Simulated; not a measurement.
## Molecular dynamics, with input and output: CH₆O₄Zr

- system: CH₆O₄Zr, SMILES C[O][Zr]([OH])([OH])[OH]
- method: RKS r2SCAN-rvv10/def2-SVP

The geometry comes from this level: PBE0-D4/def2-TZVP. Figures and captions count atoms from 1; the log counts them from 0 in places.

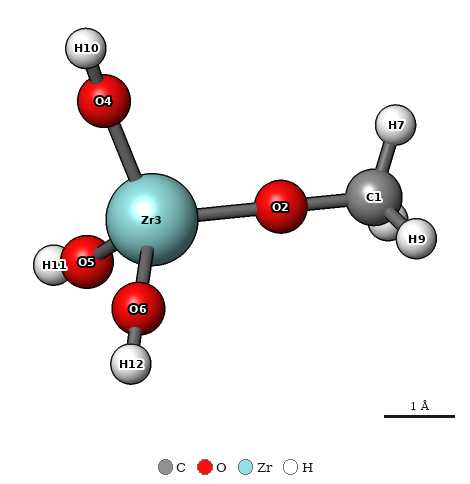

Figure 1. The structure as given in the input (ball-and-stick view, seen at a tilt; atoms are numbered from 1 in the order of the input). Sticks mark near contacts.

The input:
```yaml
crystal:
  periodic: [false, false, false]
  atoms:
    - {symbol: C, position_ang: [0.000499, -1.656878, 1.643233]}
    - {symbol: O, position_ang: [0.000347, -0.673668, 0.667702]}
    - {symbol: Zr, position_ang: [0.000028, 0.689445, -0.683705]}
    - {symbol: O, position_ang: [1.736718, 0.736630, -1.529875]}
    - {symbol: O, position_ang: [-1.360125, 0.276841, -1.992895]}
    - {symbol: O, position_ang: [-0.376830, 2.394817, 0.143436]}
    - {symbol: H, position_ang: [0.950599, -2.203402, 1.643780]}
    - {symbol: H, position_ang: [-0.807546, -2.376710, 1.469240]}
    - {symbol: H, position_ang: [-0.141457, -1.217616, 2.637356]}
    - {symbol: H, position_ang: [2.641464, 0.926371, -1.753914]}
    - {symbol: H, position_ang: [-1.835190, -0.059110, -2.745355]}
    - {symbol: H, position_ang: [-0.808505, 3.163289, 0.501006]}
basis:
  gaussian: {orbitals: def2-SVP}
hamiltonian: {xc: {name: r2SCAN}, dispersion: rvv10}
md: {timestep: 0.5 fs, n_steps: 30, ensemble: nve, temperature: 1000, initial_velocities: maxwell_boltzmann, seed: 204}
```

Run as:
```bash
dft run in.yaml --threads 4 --pin off --events-out ev --progress --plain --max-ram 11315MiB
```

Log:
```
Functional definition: r2SCAN+rVV10
  name "r2SCAN+rVV10"
  cite "Furness, Kaplan, Ning, Perdew & Sun, J. Phys. Chem. Lett. 11, 8208 (2020) doi:10.1021/acs.jpclett.0c02405"
  cite "Furness, Kaplan, Ning, Perdew & Sun, J. Phys. Chem. Lett. 11, 9248 (2020) doi:10.1021/acs.jpclett.0c03077"
  cite "Vydrov & Van Voorhis, J. Chem. Phys. 133, 244103 (2010) doi:10.1063/1.3521275"
  cite "Sabatini, Gorni & de Gironcoli, Phys. Rev. B 87, 041108(R) (2013) doi:10.1103/PhysRevB.87.041108"
  cite "Ning et al., Phys. Rev. B 106, 075422 (2022) doi:10.1103/PhysRevB.106.075422"
  parent "r2scan"
  parameter k0 = 0.174
  parameter k1 = 0.065
  parameter a1 = 4.9479
  exchange = r2scan_x(k0 = k0, k1 = k1, a1 = a1)
  correlation = r2scan_c + rvv10(11.95, 0.0093)
1356 factors; their error is unknown
mean field evaluation 1: about -10576.0675 eV, gradient 1.1e2 eV
mean field evaluation 2: about -10475.2765 eV, gradient 2.5e2 eV
mean field evaluation 4: about -10596.4816 eV, gradient 8.9e0 eV
mean field evaluation 8: about -10596.6961 eV, gradient 2.5e-1 eV
mean field evaluation 16: about -10596.6605 eV, gradient 1.0e-4 eV
mean field -10596.66046212 eV, -389.4200893084 hartree, gradient 2.1e-5 eV, S^2 0.000000; 0 other end points of the search recorded, 0 dependent functions left out
the calculation of the forces begins
reference -10596.66049613 eV, -389.4200905582 hartree; 28, 28 occupied and 103, 103 virtual orbitals, 1356 factors
md step     0: t =     0.00 fs  T =  1000.0 K  F+E_penalty+E_count = -10596.66046212 eV  E_kin = 1.292600 eV  conserved = -10595.36786213 eV  (29 SCF iters)
these checks for a lower state are left out or cut short: starts, cluster_reference, orbital_swaps, neighbouring_geometries, increment
1356 factors; their error is unknown
mean field -10596.61513479 eV, -389.4184235598 hartree, gradient 9.1e-6 eV, S^2 0.000000; 0 other end points of the search recorded, 0 dependent functions left out
the calculation of the forces begins
reference -10596.61516884 eV, -389.4184248111 hartree; 28, 28 occupied and 103, 103 virtual orbitals, 1356 factors
md step     1: t =     0.50 fs  T =   966.1 K  F+E_penalty+E_count = -10596.61513479 eV  E_kin = 1.248801 eV  conserved = -10595.36633401 eV  (31 SCF iters)
[... from here on the SCF iterations and repeated set-up lines of each step are left out, up to the last step ...]
md step     2: t =     1.00 fs  T =   903.5 K  F+E_penalty+E_count = -10596.53065435 eV  E_kin = 1.167913 eV  conserved = -10595.36274142 eV  (30 SCF iters)
md step     3: t =     1.50 fs  T =   852.5 K  F+E_penalty+E_count = -10596.46162038 eV  E_kin = 1.101904 eV  conserved = -10595.35971625 eV  (30 SCF iters)
md step     4: t =     2.00 fs  T =   845.2 K  F+E_penalty+E_count = -10596.45257750 eV  E_kin = 1.092485 eV  conserved = -10595.36009211 eV  (30 SCF iters)
md step     5: t =     2.50 fs  T =   877.9 K  F+E_penalty+E_count = -10596.49822677 eV  E_kin = 1.134808 eV  conserved = -10595.36341875 eV  (31 SCF iters)
md step     6: t =     3.00 fs  T =   915.3 K  F+E_penalty+E_count = -10596.54962477 eV  E_kin = 1.183070 eV  conserved = -10595.36655438 eV  (31 SCF iters)
md step     7: t =     3.50 fs  T =   921.6 K  F+E_penalty+E_count = -10596.55857564 eV  E_kin = 1.191206 eV  conserved = -10595.36737011 eV  (31 SCF iters)
md step     8: t =     4.00 fs  T =   885.1 K  F+E_penalty+E_count = -10596.51011406 eV  E_kin = 1.144027 eV  conserved = -10595.36608696 eV  (31 SCF iters)
md step     9: t =     4.50 fs  T =   818.3 K  F+E_penalty+E_count = -10596.42167878 eV  E_kin = 1.057710 eV  conserved = -10595.36396859 eV  (30 SCF iters)
md step    10: t =     5.00 fs  T =   745.0 K  F+E_penalty+E_count = -10596.32510474 eV  E_kin = 0.963035 eV  conserved = -10595.36206935 eV  (31 SCF iters)
md step    11: t =     5.50 fs  T =   687.9 K  F+E_penalty+E_count = -10596.25006757 eV  E_kin = 0.889150 eV  conserved = -10595.36091757 eV  (32 SCF iters)
md step    12: t =     6.00 fs  T =   660.9 K  F+E_penalty+E_count = -10596.21499321 eV  E_kin = 0.854318 eV  conserved = -10595.36067569 eV  (31 SCF iters)
md step    13: t =     6.50 fs  T =   667.3 K  F+E_penalty+E_count = -10596.22383372 eV  E_kin = 0.862503 eV  conserved = -10595.36133097 eV  (32 SCF iters)
md step    14: t =     7.00 fs  T =   698.8 K  F+E_penalty+E_count = -10596.26607020 eV  E_kin = 0.903306 eV  conserved = -10595.36276463 eV  (32 SCF iters)
md step    15: t =     7.50 fs  T =   738.2 K  F+E_penalty+E_count = -10596.31889175 eV  E_kin = 0.954206 eV  conserved = -10595.36468539 eV  (32 SCF iters)
md step    16: t =     8.00 fs  T =   762.8 K  F+E_penalty+E_count = -10596.35248327 eV  E_kin = 0.986019 eV  conserved = -10595.36646472 eV  (31 SCF iters)
md step    17: t =     8.50 fs  T =   753.1 K  F+E_penalty+E_count = -10596.34055140 eV  E_kin = 0.973483 eV  conserved = -10595.36706815 eV  (32 SCF iters)
md step    18: t =     9.00 fs  T =   704.6 K  F+E_penalty+E_count = -10596.27624928 eV  E_kin = 0.910730 eV  conserved = -10595.36551937 eV  (31 SCF iters)
md step    19: t =     9.50 fs  T =   636.9 K  F+E_penalty+E_count = -10596.18547220 eV  E_kin = 0.823312 eV  conserved = -10595.36215977 eV  (31 SCF iters)
md step    20: t =    10.00 fs  T =   588.0 K  F+E_penalty+E_count = -10596.11947728 eV  E_kin = 0.760030 eV  conserved = -10595.35944698 eV  (31 SCF iters)
md step    21: t =    10.50 fs  T =   586.6 K  F+E_penalty+E_count = -10596.11820929 eV  E_kin = 0.758221 eV  conserved = -10595.35998801 eV  (31 SCF iters)
md step    22: t =    11.00 fs  T =   626.9 K  F+E_penalty+E_count = -10596.17367417 eV  E_kin = 0.810357 eV  conserved = -10595.36331681 eV  (30 SCF iters)
md step    23: t =    11.50 fs  T =   673.1 K  F+E_penalty+E_count = -10596.23645653 eV  E_kin = 0.870011 eV  conserved = -10595.36644590 eV  (31 SCF iters)
md step    24: t =    12.00 fs  T =   689.1 K  F+E_penalty+E_count = -10596.25807295 eV  E_kin = 0.890747 eV  conserved = -10595.36732592 eV  (31 SCF iters)
md step    25: t =    12.50 fs  T =   662.4 K  F+E_penalty+E_count = -10596.22229177 eV  E_kin = 0.856155 eV  conserved = -10595.36613703 eV  (31 SCF iters)
md step    26: t =    13.00 fs  T =   604.0 K  F+E_penalty+E_count = -10596.14482573 eV  E_kin = 0.780738 eV  conserved = -10595.36408730 eV  (31 SCF iters)
md step    27: t =    13.50 fs  T =   536.9 K  F+E_penalty+E_count = -10596.05621011 eV  E_kin = 0.694008 eV  conserved = -10595.36220172 eV  (31 SCF iters)
md step    28: t =    14.00 fs  T =   483.3 K  F+E_penalty+E_count = -10595.98574959 eV  E_kin = 0.624747 eV  conserved = -10595.36100223 eV  (32 SCF iters)
md step    29: t =    14.50 fs  T =   457.9 K  F+E_penalty+E_count = -10595.95256141 eV  E_kin = 0.591907 eV  conserved = -10595.36065488 eV  (31 SCF iters)
these checks for a lower state are left out or cut short: starts, cluster_reference, orbital_swaps, neighbouring_geometries, increment
1356 factors; their error is unknown
mean field -10595.96228495 eV, -389.3944317706 hartree, gradient 1.4e-5 eV, S^2 0.000000; 0 other end points of the search recorded, 0 dependent functions left out
the calculation of the forces begins
reference -10595.96231824 eV, -389.3944329940 hartree; 28, 28 occupied and 103, 103 virtual orbitals, 1356 factors
1356 factors; their error is unknown
mean field evaluation 256: about -10595.6269 eV, gradient 1.3e1 eV
mean field -10595.96228495 eV, -389.3944317706 hartree, gradient 1.5e-5 eV, S^2 0.000000; 1 other end points of the search recorded, 0 dependent functions left out
the calculation of the forces begins
reference -10595.96231824 eV, -389.3944329940 hartree; 28, 28 occupied and 103, 103 virtual orbitals, 1356 factors
md step    30: t =    15.00 fs  T =   465.0 K  F+E_penalty+E_count = -10595.96228495 eV  E_kin = 0.601124 eV  conserved = -10595.36116135 eV  (31 SCF iters)
```

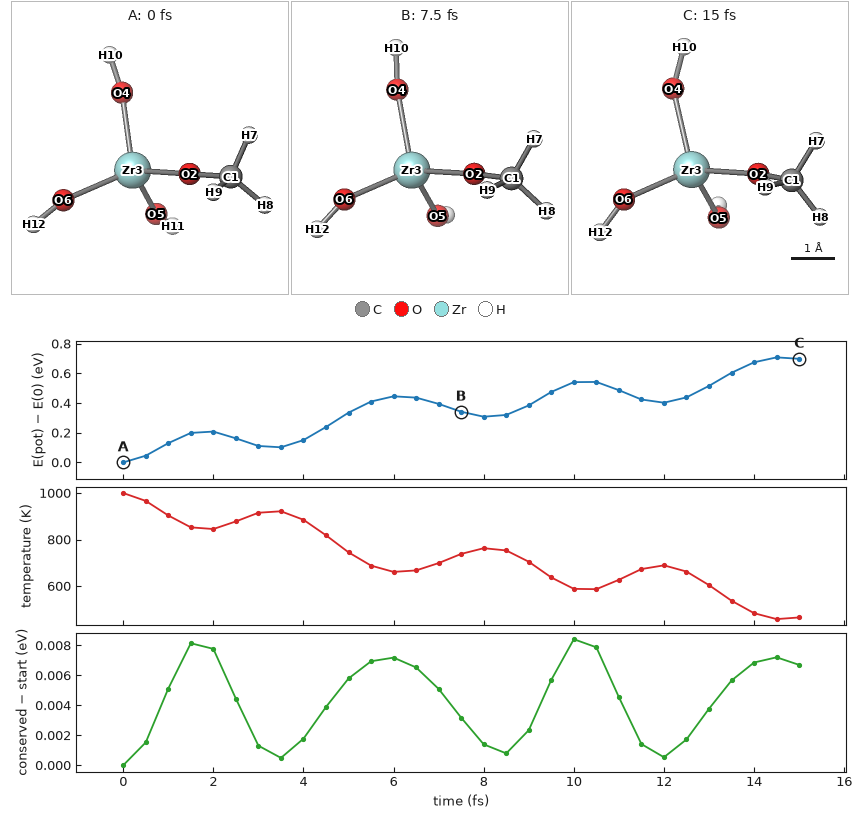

Figure 2. Frames of the molecular dynamics (ball-and-stick, seen at a tilt) above the curves, on which the letters mark them. The trajectory kept here has 31 frames over 15 fs. The temperature starts at 1000 K, ranges from 458 to 1000 K and averages 623 K over the second half. The potential energy ends 0.698 eV above its first value. The conserved quantity stays within 0.0084 eV. After an unweighted best fit of the last frame on the first, the root-mean-square displacement is 0.28 Å, and H11 has moved furthest (0.53 Å).

```
Total energy: -10595.96231824 eV, -389.3944329940 hartree
Atom 0 at    -0.073623    -1.656976     1.785555 Å, force     0.693956     1.131542    -0.406949 eV/Å
Atom 1 at    -0.047899    -0.870750     0.586562 Å, force     0.157385     0.881659     0.193115 eV/Å
Atom 2 at     0.011136     0.705398    -0.687205 Å, force     1.880157    -2.701132    -0.140139 eV/Å
Atom 3 at     1.834379     0.912293    -1.623696 Å, force     0.980533    -1.335481     0.573270 eV/Å
Atom 4 at    -1.457238     0.221260    -1.913639 Å, force     0.752256     0.325407    -2.481964 eV/Å
Atom 5 at    -0.349467     2.382075     0.141448 Å, force    -0.914048     1.294222     0.382082 eV/Å
Atom 6 at     0.810727    -2.350081     1.797873 Å, force    -0.633437     0.167090    -0.078551 eV/Å
Atom 7 at    -1.027085    -2.213902     1.843843 Å, force     0.180767    -0.088222     0.021842 eV/Å
Atom 8 at     0.030021    -1.017477     2.722134 Å, force    -0.210889    -0.406425    -0.834708 eV/Å
Atom 9 at     2.795765     0.533113    -1.709800 Å, force    -3.008729     1.106306     0.301287 eV/Å
Atom 10 at    -1.353912     0.210771    -2.931237 Å, force    -0.413862     0.000653     2.390868 eV/Å
Atom 11 at    -1.055413     3.052276     0.200787 Å, force     0.535909    -0.375618     0.079847 eV/Å
Dipole moment:     0.040366     0.052084    -0.023420 e Å
```

Trajectory as extended XYZ (Å, eV, eV/Å), 8 of the 31 frames kept, from step=0 to step=30:
```
12
Properties=species:S:1:pos:R:3:forces:R:3 step=0 time_fs=0.0 energy=-10596.66046 temperature=1000.0
C     0.0005   -1.6569    1.6432   -0.0003   0.2239  -0.2215
O     0.0003   -0.6737    0.6677    0.0003  -0.1357   0.1342
Zr    0.0000    0.6894   -0.6837    0.0004   0.1344  -0.1332
O     1.7367    0.7366   -1.5299   -0.1721  -0.0415   0.0463
O    -1.3601    0.2768   -1.9929    0.0895   0.0598   0.1486
O    -0.3768    2.3948    0.1434    0.0834  -0.1512  -0.0634
H     0.9506   -2.2034    1.6438    0.2738  -0.1965   0.0385
H    -0.8075   -2.3767    1.4692   -0.2331  -0.2465  -0.0111
H    -0.1415   -1.2176    2.6374   -0.0408   0.0873   0.3253
H     2.6415    0.9264   -1.7539    0.3577   0.0564  -0.1203
H    -1.8352   -0.0591   -2.7454   -0.2188  -0.1139  -0.2918
H    -0.8085    3.1633    0.5010   -0.1400   0.3236   0.1483
12
Properties=species:S:1:pos:R:3:forces:R:3 step=4 time_fs=2.0 energy=-10596.45258 temperature=845.2
C    -0.0120   -1.6601    1.6558    0.6870   0.5829   0.9868
O    -0.0050   -0.7020    0.6615   -0.0822   0.0111  -0.3390
Zr   -0.0005    0.6939   -0.6835    0.7189  -0.6093  -0.3914
O     1.7615    0.7613   -1.5473   -4.4637  -0.4831   1.1676
O    -1.3748    0.2680   -1.9821    1.1749   0.8657   2.2630
O    -0.3702    2.3865    0.1401    0.1771  -0.1829  -0.0370
H     0.9372   -2.2494    1.6691   -0.2048   0.2738   0.0351
H    -0.8191   -2.3870    1.5675   -0.5465  -0.2278  -0.2621
H    -0.1318   -1.1482    2.6557    0.1562  -0.5053  -0.4730
H     2.6328    0.8641   -1.7406    3.9145   0.4629  -0.9004
H    -1.7509   -0.0163   -2.7670   -1.1883  -0.8398  -2.3300
H    -0.8487    3.1393    0.4524   -0.3432   0.6517   0.2804
12
Properties=species:S:1:pos:R:3:forces:R:3 step=9 time_fs=4.5 energy=-10596.42168 temperature=818.3
C    -0.0250   -1.6619    1.6759    0.3672   0.1550   1.3197
O    -0.0121   -0.7374    0.6525   -0.1668   0.1331  -0.6709
Zr   -0.0008    0.6990   -0.6834    1.4355  -1.4827  -0.5655
O     1.7813    0.7909   -1.5660    1.0294  -0.0404   0.0745
O    -1.3904    0.2590   -1.9633   -0.5103  -0.3680  -1.7537
O    -0.3618    2.3763    0.1360   -0.7758   1.4326   0.6305
H     0.9096   -2.2917    1.7024   -0.3541   0.5255  -0.0160
H    -0.8584   -2.4075    1.6760   -0.0159   0.4723  -0.4351
H    -0.1117   -1.0887    2.6549    0.1943  -0.7452  -0.5426
H     2.7671    0.8045   -1.7579   -2.1743  -0.0197   0.4402
H    -1.6915    0.0056   -2.8798    0.5018   0.4599   1.6784
H    -0.9108    3.1344    0.4028    0.4690  -0.5225  -0.1594
12
Properties=species:S:1:pos:R:3:forces:R:3 step=13 time_fs=6.5 energy=-10596.22383 temperature=667.3
C    -0.0339   -1.6626    1.6965   -0.2359  -0.2113   0.6590
O    -0.0181   -0.7654    0.6436   -0.1921   0.3084  -0.8231
Zr   -0.0003    0.7024   -0.6836    1.8400  -2.0885  -0.6359
O     1.7981    0.8143   -1.5804    1.6455  -0.2560   0.0780
O    -1.4036    0.2513   -1.9518   -0.4795  -0.3835  -2.4811
O    -0.3569    2.3714    0.1343   -0.9027   1.6631   0.7038
H     0.8738   -2.3046    1.7285    0.0222   0.2868  -0.0679
H    -0.8928   -2.4065    1.7447    0.3420   0.8176  -0.5346
H    -0.0875   -1.0711    2.6326    0.1069  -0.3399   0.1912
H     2.8136    0.7584   -1.7599   -3.1746   0.1704   0.5989
H    -1.6315    0.0358   -2.9194    0.5189   0.5328   2.4206
H    -0.9449    3.1147    0.3589    0.5095  -0.4999  -0.1089
12
Properties=species:S:1:pos:R:3:forces:R:3 step=17 time_fs=8.5 energy=-10596.34055 temperature=753.1
C    -0.0435   -1.6638    1.7191   -0.4870  -0.1062  -0.2938
O    -0.0246   -0.7926    0.6327   -0.1784   0.5244  -0.8443
Zr    0.0010    0.7049   -0.6841    2.0796  -2.5388  -0.6436
O     1.8180    0.8372   -1.5945   -2.1663  -0.0747   0.8608
O    -1.4179    0.2428   -1.9455    0.3302   0.3003   0.3424
O    -0.3539    2.3704    0.1342   -0.1760   0.7749   0.4437
H     0.8392   -2.3072    1.7520    0.4950  -0.1296  -0.1094
H    -0.9157   -2.3759    1.7932    0.2096   0.6332  -0.5296
H    -0.0592   -1.0659    2.6179    0.0307   0.2577   0.9719
H     2.7516    0.7177   -1.7412    0.2967  -0.0503  -0.0230
H    -1.5539    0.0844   -2.8771   -0.1652  -0.0801  -0.3671
H    -0.9623    3.0792    0.3116   -0.2691   0.4892   0.1920
12
Properties=species:S:1:pos:R:3:forces:R:3 step=21 time_fs=10.5 energy=-10596.11821 temperature=586.6
C    -0.0545   -1.6652    1.7410    0.1291   0.7182  -0.5178
O    -0.0316   -0.8185    0.6198   -0.1267   0.6776  -0.6513
Zr    0.0031    0.7064   -0.6848    2.1670  -2.7985  -0.5567
O     1.8324    0.8601   -1.6065   -5.8572   0.6643   1.4290
O    -1.4314    0.2349   -1.9383    0.5832   0.6191   2.7163
O    -0.3515    2.3714    0.1352   -0.0159   0.6011   0.4057
H     0.8219   -2.3137    1.7713    0.4617  -0.2662  -0.1293
H    -0.9319   -2.3223    1.8218   -0.3536   0.0439  -0.3900
H    -0.0296   -1.0529    2.6369   -0.0084   0.2526   0.7145
H     2.7054    0.6722   -1.7235    3.7898  -0.8331  -0.5008
H    -1.4807    0.1309   -2.8498   -0.3227  -0.3446  -2.7437
H    -0.9881    3.0597    0.2708   -0.4464   0.6656   0.2240
12
Properties=species:S:1:pos:R:3:forces:R:3 step=26 time_fs=13.0 energy=-10596.14483 temperature=604.0
C    -0.0671   -1.6634    1.7662    1.1417   1.5029  -0.2007
O    -0.0406   -0.8487    0.6016    0.0021   0.7610  -0.1644
Zr    0.0070    0.7066   -0.6860    2.0892  -2.8572  -0.3482
O     1.8346    0.8900   -1.6172    0.0117  -0.7988   0.6434
O    -1.4465    0.2269   -1.9229    0.4961   0.2402  -1.6539
O    -0.3490    2.3751    0.1379   -1.0133   1.5940   0.5359
H     0.8204   -2.3338    1.7887   -0.2681   0.0283  -0.1108
H    -0.9721   -2.2545    1.8378   -0.6011  -0.3793  -0.1354
H     0.0064   -1.0270    2.6922   -0.1293  -0.3257  -0.4491
H     2.7881    0.5848   -1.7199   -2.0862   0.6038   0.2596
H    -1.4047    0.1751   -2.9198   -0.2195   0.0593   1.5784
H    -1.0360    3.0624    0.2302    0.5767  -0.4285   0.0451
12
Properties=species:S:1:pos:R:3:forces:R:3 step=30 time_fs=15.0 energy=-10595.96228 temperature=465.0
C    -0.0736   -1.6570    1.7856    0.6940   1.1315  -0.4069
O    -0.0479   -0.8708    0.5866    0.1574   0.8817   0.1931
Zr    0.0111    0.7054   -0.6872    1.8802  -2.7011  -0.1401
O     1.8344    0.9123   -1.6237    0.9805  -1.3355   0.5733
O    -1.4572    0.2213   -1.9136    0.7523   0.3254  -2.4820
O    -0.3495    2.3821    0.1414   -0.9140   1.2942   0.3821
H     0.8107   -2.3501    1.7979   -0.6334   0.1671  -0.0786
H    -1.0271   -2.2139    1.8438    0.1808  -0.0882   0.0218
H     0.0300   -1.0175    2.7221   -0.2109  -0.4064  -0.8347
H     2.7958    0.5331   -1.7098   -3.0087   1.1063   0.3013
H    -1.3539    0.2108   -2.9312   -0.4139   0.0007   2.3909
H    -1.0554    3.0523    0.2008    0.5359  -0.3756   0.0798
```

Results in brief:

```json
{"quantity": "outcome", "value": "finished"}
{"quantity": "mean temperature over the second half", "value": "623 K"}
{"quantity": "trajectory", "value": "30 steps, 15 fs"}
{"quantity": "ensemble", "value": "nve"}
{"quantity": "temperature in the input", "value": "1000 K"}
{"quantity": "time step", "value": "0.5 fs"}
{"quantity": "potential energy (last step)", "value": "−10595.9623 eV"}
{"quantity": "SCF solution under orbital rotations (last step)", "value": "stable"}
{"quantity": "largest force (length of the vector) (last step)", "value": "3.294 eV/Å"}
{"quantity": "dipole moment (last step)", "value": "0.34 D"}
{"quantity": "hardware", "value": "4 threads of Arm Neoverse V2, 23 GiB of memory available, shared host"}
{"quantity": "wall time", "value": "2.9 min (CPU time 11 min)"}
{"quantity": "peak memory", "value": "0.24 GiB"}
```

So short a trajectory is not equilibrated.
